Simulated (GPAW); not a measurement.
**Cost against accuracy in the optics of MgTe**

Settings are changed, step by step, from a base run on MgTe.

Method: DFT, LDA, plane-wave PAW (GPAW data sets), scalar-relativistic, RPA, optical limit, in GPAW 26.7.0.

**1. Starting point**

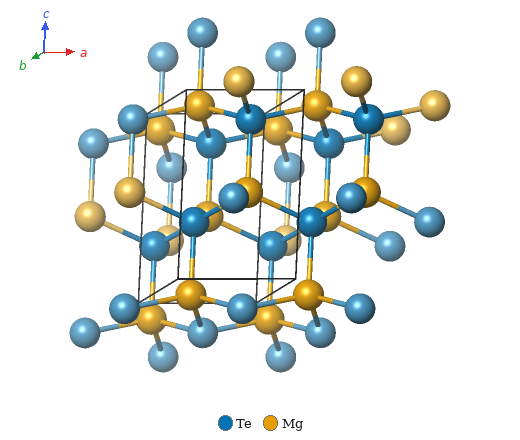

The starting structure, seen from a free direction (tellurium blue, magnesium orange). 2×2×1 cells are drawn. Some periodic images of atoms are drawn too.

As a file:

```
Te Mg
1.0
     4.52000    0.00000    0.00000
    -2.26000    3.91443    0.00000
     0.00000    0.00000    7.33000
Te Mg
2 2
Direct
  0.66667 0.33333 0.88500
  0.33333 0.66667 0.38500
  0.66667 0.33333 0.50000
  0.33333 0.66667 0.00000
```

**2. Ground state**

First the ground state: is it a metal or has it a gap?

This step: DFT, LDA, plane-wave PAW (GPAW data sets), scalar-relativistic, ground state (GPAW 26.7.0).

Input file gs.py:

```python
from ase import Atoms
from ase.dft.bandgap import bandgap
from gpaw import GPAW, PW, FermiDirac

atoms = Atoms(['Te', 'Te', 'Mg', 'Mg'],
              cell=[[4.519999999997, 0.000000000000, 0.000000000000],
                    [-2.259999999998, 3.914434825103, 0.000000000000],
                    [0.000000000000, 0.000000000000, 7.330000000000]],
              scaled_positions=[[0.666666666667, 0.333333333333, 0.885000000000],
                                [0.333333333333, 0.666666666667, 0.385000000000],
                                [0.666666666667, 0.333333333333, 0.500000000000],
                                [0.333333333333, 0.666666666667, 0.000000000000]],
              pbc=[True, True, True])
atoms.calc = GPAW(mode=PW(400), xc='LDA', kpts={'size': (6, 6, 3), 'gamma': True},
                  occupations=FermiDirac(0.05), maxiter=150, txt='gs.txt')
print('energy (eV)', atoms.get_potential_energy())
print('Fermi level (eV)', atoms.calc.get_fermi_level())
print('valence electrons', atoms.calc.get_number_of_electrons())
print('gap (eV)', bandgap(atoms.calc, output=None)[0])
print('direct gap (eV)', bandgap(atoms.calc, direct=True, output=None)[0])
atoms.calc.write('gs.gpw')
```

On the command line:

```sh
$ OMP_NUM_THREADS=1 python gs.py
```

Numbers of over 12 decimals in the logs are rounded to 6 here.

The program printed:

```text
__  _  _
 | _ |_)|_||  |
 |__||  | ||/\| - 26.7.0

Versions:
  Python: 3.12.14
  ASE:    3.29.0
  Numpy:  2.5.5
  Scipy:  1.18.1
  Libxc:  7.0.0

Input parameters:
  mode=PW(ecut=400.0),
  kpts=MonkhorstPack(size=(6, 6, 3), gamma=True),
  maxiter=150,
  occupations=Occupations(name='fermi-dirac', width=0.05, fixmagmom=False),
  xc=XC(name='LDA')

Diagonalizing LCAO Hamiltonian
Converting LCAO to pw mode

            Te
[...]
|          8 |        -8.280 |     2.000 |
|          9 |        -7.631 |     2.000 |
[...]
|         22 |         8.378 |     0.000 |
|         23 |         9.463 |     0.000 |

Gap: 2.329 eV
Transition (v -> c):
  (s=0, k=0, n=15, [0.00, 0.00, 0.00]) -> (s=0, k=0, n=16, [0.00, 0.00, 0.00])
No difference between direct/indirect transitions

--- standard output ---
energy (eV) -14.774439
Fermi level (eV) 3.224473
valence electrons 32.0
gap (eV) 2.329094
direct gap (eV) 2.329094
[key lines of the parts left out:]
Converged in 8 steps
Free energy:     -14.774439
dipole moment: (-0.000061, -0.000115, -4.194141)  # |e|*Ang
```

It took 17 s on 1 thread of Arm Neoverse V1, shared host; peak memory 0.16 GiB.

This step gave:

```
energy                 : -14.77 eV
Fermi energy           : 3.224 eV
gap on the k-mesh      : 2.329 eV
direct gap on the mesh : 2.329 eV
electrons              : 32
```

There is a gap, 2.33 eV on this mesh (points off the mesh can give less), so no carriers' term is needed.

**3. Bands for the response**

At the fixed density, many empty bands are solved on the mesh of the response, since the spectrum sums over them.

This step: DFT, LDA, plane-wave PAW (GPAW data sets), scalar-relativistic, bands at fixed density (GPAW 26.7.0).

Input file nscf.py:

```python
from ase.dft.bandgap import bandgap
from gpaw import GPAW, FermiDirac

calc = GPAW('gs.gpw').fixed_density(kpts={'size': (12, 12, 6), 'gamma': True}, nbands=82, convergence={'bands': 76},
                                    occupations=FermiDirac(0.001), txt='nscf.txt')
print('gap (eV)', bandgap(calc, output=None)[0])
print('direct gap (eV)', bandgap(calc, direct=True, output=None)[0])
print('top band over the Fermi level (eV)', min(calc.get_eigenvalues(kpt=k)[75] for k in range(len(calc.get_ibz_k_points()))) - calc.get_fermi_level())
calc.write('full.gpw', mode='all')
```

On the command line:

```sh
$ OMP_NUM_THREADS=1 python nscf.py
```

The program printed:

```text
Diagonalizing LCAO Hamiltonian
Converting LCAO to pw mode
convergence criteria:
- Maximum integral of absolute [eigenst]ate change: 4e-08 eV^2 / valence electron
maximum number of iterations: 150

SCF iterations
|iter     |      energy | eigst |  dens |
|iter:   1||             | +3.64 |       |
|iter:   2||             | +2.47 |       |
|iter:   3||             | +1.58 |       |
[...]
|iter:  20||             | -7.02 |       |
|iter:  21||             | -7.38 |       |
|iter:  22||             | -7.64c|       |
SCF steps: 22
  __  _  _
 | _ |_)|_||  |
 |__||  | ||/\| - 26.7.0

Versions:
  Python: 3.12.14
  ASE:    3.29.0
  Numpy:  2.5.5
  Scipy:  1.18.1
  Libxc:  7.0.0

Input parameters:
  mode=PW(ecut=400.0),
  convergence={'bands': 76},
  gpts=array([21, 21, 35]),
  kpts=MonkhorstPack(size=(12, 12, 6), gamma=True),
  maxiter=150,
  nbands=82,
  occupations=Occupations(name='fermi-dirac', width=0.001, fixmagmom=False),
  parallel={},
  xc=XC(name='LDA')

--- standard output ---
gap (eV) 2.329094
direct gap (eV) 2.329094
top band over the Fermi level (eV) 28.501897
```

The job ended after 13 min (1 thread; peak memory 0.52 GiB).

**4. Dielectric function, RPA**

Local fields let the induced charge screen the field inside the cell, which as a rule lowers ε, most along directions where the density is uneven.

This step: DFT, LDA, plane-wave PAW (GPAW data sets), scalar-relativistic, RPA, optical limit (GPAW 26.7.0).

Input file df.py:

```python
from gpaw.response.df import DielectricFunction

df = DielectricFunction('full.gpw', frequencies={'type': 'nonlinear', 'domega0': 0.03, 'omega2': 8},
                        ecut=30,
                        eta=0.2,
                        nbands=76,
                        txt='df.txt')
for direction in ['x', 'z']:
    df.get_dielectric_function(xc='RPA', direction=direction, filename=f'df_{direction}.csv')
```

On the command line:

```sh
$ OMP_NUM_THREADS=1 python df.py
```

The program printed:

```text
Using integrator: PointIntegrator
NonLinearFrequencyDescriptor(from 0.000 to 106.549 eV, 546 points)
Nonperiodic BCs:  [False False False]
Using integrator: PointIntegrator
NonLinearFrequencyDescriptor(from 0.000 to 106.549 eV, 546 points)
Nonperiodic BCs:  [False False False]

Calculating chi0 body with:
    Ground state adapter containing:
    Number of spins: 1
    Number of kpoints: 864
    Number of irreducible kpoints: 100
    Number of completely occupied states: 16
    Number of partially occupied states: 16

    Linear response parametrization:
    q_c: [0.0, 0.0, 0.0]
[...]
Calculating chi0 optical extensions with:
    Ground state adapter containing:
    Number of spins: 1
    Number of kpoints: 864
    Number of irreducible kpoints: 100
    Number of completely occupied states: 16
    Number of partially occupied states: 16

    Linear response parametrization:
    Number of frequency points: 546
    Planewave cutoff: 30.0
    Number of bands: 76
    Number of planewaves: 43
    Broadening (eta): 0.2
Integrating chi0 head and wings.

Symmetries of q_c:
    Direct symmetries (Uq -> q): 6
    Indirect symmetries (TUq -> q): 6
In total 12 allowed symmetries.

100 groups of equivalent kpoints. 88.425926% reduction.

Integral kind: spectral function wings
```

It took 75 s on 1 thread; peak memory 0.27 GiB.

Numbers from this step:

| Property | Result |
| --- | --- |
| electronic dielectric constant ε∞, mean over x, y and z (by symmetry where fewer were run) | 5.289 |
| main peak of Im epsilon, first axis | 4.455 eV |
| centre of weight of the strongest loss peak in the window | 13.26 eV |

Values under the direct gap are tails of Lorentzian lines. The Im ε by photon energy; read off at these points:

```
photon energy (eV)   E ∥ x   E ∥ z
               0.0       0       0
               1.0  0.0781  0.0905
               2.0   0.248   0.329
               3.0    1.35    1.45
               4.0    6.78    8.81
               4.4    10.0    10.8
               4.5    10.1    10.0
               5.0    7.91    7.12
               6.0    5.78    5.59
               7.0    4.27    4.35
               8.0    2.99    2.88
               9.0    1.86    1.57
              10.0    1.13    1.09
              11.0   0.730   0.730
              12.0   0.454   0.584
              13.0   0.462   0.441
              14.0   0.347   0.340
              15.0   0.385   0.316
              16.0   0.324   0.313
              17.0   0.283   0.286
              18.0   0.261   0.273
              19.0   0.251   0.253
```

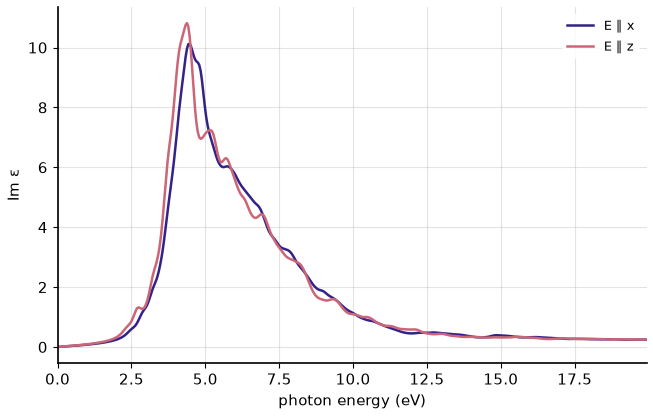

Im ε against photon energy.

The Im ε (E ∥ x) has its highest peak at 4.47 eV. 

**5. Coarser mesh, 6×6×6**

A change of the response mesh tests the sum over the zone.

This step: DFT, LDA, plane-wave PAW (GPAW data sets), scalar-relativistic, bands at fixed density (GPAW 26.7.0).

Edit nscf.py of step 3 so:

```diff
@@ -3,3 +3,3 @@
 
-calc = GPAW('gs.gpw').fixed_density(kpts={'size': (12, 12, 6), 'gamma': True}, nbands=82, convergence={'bands': 76},
+calc = GPAW('gs.gpw').fixed_density(kpts={'size': (6, 6, 6), 'gamma': True}, nbands=82, convergence={'bands': 76},
                                     occupations=FermiDirac(0.001), txt='nscf.txt')
```

On the command line:

```sh
$ OMP_NUM_THREADS=1 python nscf.py
```

The program printed:

```text
Diagonalizing LCAO Hamiltonian
Converting LCAO to pw mode
convergence criteria:
- Maximum integral of absolute [eigenst]ate change: 4e-08 eV^2 / valence electron
maximum number of iterations: 150

SCF iterations
|iter     |      energy | eigst |  dens |
|iter:   1||             | +3.64 |       |
|iter:   2||             | +2.47 |       |
|iter:   3||             | +1.59 |       |
[...]
|iter:  20||             | -7.01 |       |
|iter:  21||             | -7.32 |       |
|iter:  22||             | -7.61c|       |
SCF steps: 22
  __  _  _
 | _ |_)|_||  |
 |__||  | ||/\| - 26.7.0

Versions:
  Python: 3.12.14
  ASE:    3.29.0
  Numpy:  2.5.5
  Scipy:  1.18.1
  Libxc:  7.0.0

Input parameters:
  mode=PW(ecut=400.0),
  convergence={'bands': 76},
  gpts=array([21, 21, 35]),
  kpts=MonkhorstPack(size=(6, 6, 6), gamma=True),
  maxiter=150,
  nbands=82,
  occupations=Occupations(name='fermi-dirac', width=0.001, fixmagmom=False),
  parallel={},
  xc=XC(name='LDA')

--- standard output ---
gap (eV) 2.329094
direct gap (eV) 2.329094
top band over the Fermi level (eV) 28.501897
```

Elapsed: 4.5 min, on 1 thread; peak memory 0.28 GiB.

Against step 3 (now k-mesh 6×6×6), the gap on the k-mesh stays at 2.33 eV.

**6. Dielectric function on the coarser mesh, 6×6×6**

The spectrum is a sum over the zone, so the mesh is the first thing to converge.

This step: DFT, LDA, plane-wave PAW (GPAW data sets), scalar-relativistic, RPA, optical limit (GPAW 26.7.0).

Edit df.py of step 4 so:

```diff
@@ -7,3 +7,3 @@
                         txt='df.txt')
-for direction in ['x', 'z']:
+for direction in ['x']:
     df.get_dielectric_function(xc='RPA', direction=direction, filename=f'df_{direction}.csv')
```

On the command line:

```sh
$ OMP_NUM_THREADS=1 python df.py
```

The program printed:

```text
Using integrator: PointIntegrator
NonLinearFrequencyDescriptor(from 0.000 to 106.549 eV, 546 points)
Nonperiodic BCs:  [False False False]
Using integrator: PointIntegrator
NonLinearFrequencyDescriptor(from 0.000 to 106.549 eV, 546 points)
Nonperiodic BCs:  [False False False]

Calculating chi0 body with:
    Ground state adapter containing:
    Number of spins: 1
    Number of kpoints: 216
    Number of irreducible kpoints: 34
    Number of completely occupied states: 16
    Number of partially occupied states: 16

    Linear response parametrization:
    q_c: [0.0, 0.0, 0.0]
[...]
Calculating chi0 optical extensions with:
    Ground state adapter containing:
    Number of spins: 1
    Number of kpoints: 216
    Number of irreducible kpoints: 34
    Number of completely occupied states: 16
    Number of partially occupied states: 16

    Linear response parametrization:
    Number of frequency points: 546
    Planewave cutoff: 30.0
    Number of bands: 76
    Number of planewaves: 43
    Broadening (eta): 0.2
Integrating chi0 head and wings.

Symmetries of q_c:
    Direct symmetries (Uq -> q): 6
    Indirect symmetries (TUq -> q): 6
In total 12 allowed symmetries.

34 groups of equivalent kpoints. 84.259259% reduction.

Integral kind: spectral function wings
```

It took 28 s on 1 thread; peak memory 0.25 GiB.

This step gave:

| Property | Result |
| --- | --- |
| electronic dielectric constant ε∞ along x | 5.367 |
| centre of weight of the strongest loss peak in the window | 13.24 eV |

The sum runs over mesh points 0.27 Å⁻¹ apart with no interpolation, so peaks are partly noise of the mesh and static values carry its error.

The Im ε has structure finer than the step of the table below, so its rows give means over 1 eV, whole bins alone (the curve runs from 0 to 19.9 eV). Peaks (eV: height): base run 4.5: 10.1; dielectric function on the coarser mesh, 6×6×6 4.4: 12.8.

The runs together. Im ε against photon energy; means over each step:

```
photon energy (eV)  base run  dielectric function on the coarser mesh, 6×6×6
                 1    0.0809                                          0.0919
                 2     0.288                                           0.415
                 3      1.48                                            1.81
                 4      6.80                                            7.72
                 5      8.06                                            6.89
                 6      5.67                                            5.80
                 7      4.23                                            4.83
                 8      2.93                                            2.53
                 9      1.85                                            1.86
                10      1.14                                            1.15
                11     0.732                                           0.773
                12     0.477                                           0.481
                13     0.456                                           0.450
                14     0.358                                           0.317
                15     0.368                                           0.409
                16     0.324                                           0.326
                17     0.284                                           0.266
                18     0.262                                           0.262
                19     0.248                                           0.261
```

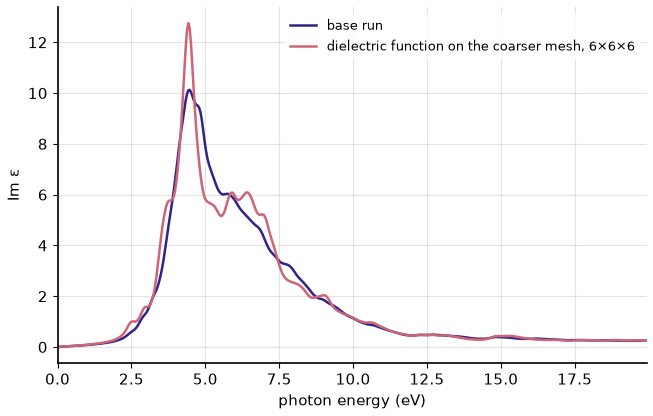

Im ε, plotted against photon energy.

ε∞ along x goes from 5.22 to 5.37 and the centre of weight of the strongest loss peak hardly moves (13.26 to 13.24 eV), in 35 % of the base run's time with the bands' step included (this step alone took 28 s, against 75 s). The two runs hold different numbers of directions, so their times don't compare closely.

**7. Results**

```json
{
  "electronic dielectric constant ε∞, mean over x, y and z (by symmetry where fewer were run) (RPA)": "5.29",
  "main peak of Im epsilon, first axis": "4.46 eV",
  "centre of weight of the strongest loss peak in the window, first axis": "13.3 eV"
}
```

ε∞ moves in “dielectric function on the coarser mesh, 6×6×6, E ∥ x” (+3 %). On the mesh the gap is 2.33 eV and the least direct gap 2.33 eV. Excitons and phonon-assisted transitions are missing; LDA gaps are as a rule too small, which pulls the onset down and ε∞ up. Spin-orbit coupling is left out although heavy atoms are present. The sum runs over mesh points, so small or evenly spaced maxima can still be ripples of the mesh.

[Machine, clock and banner lines and Python warnings are left out of the logs.]

[Logs are printed without paths, hosts, clocks, repeated set-up lines and the standing remarks that a program may print on its own settings, such as how far it seeks lower states.]

[Hosts, paths, dates, database ids (printed as entryN), source tags and the programs' standing remarks are cut or masked in the printed files.]
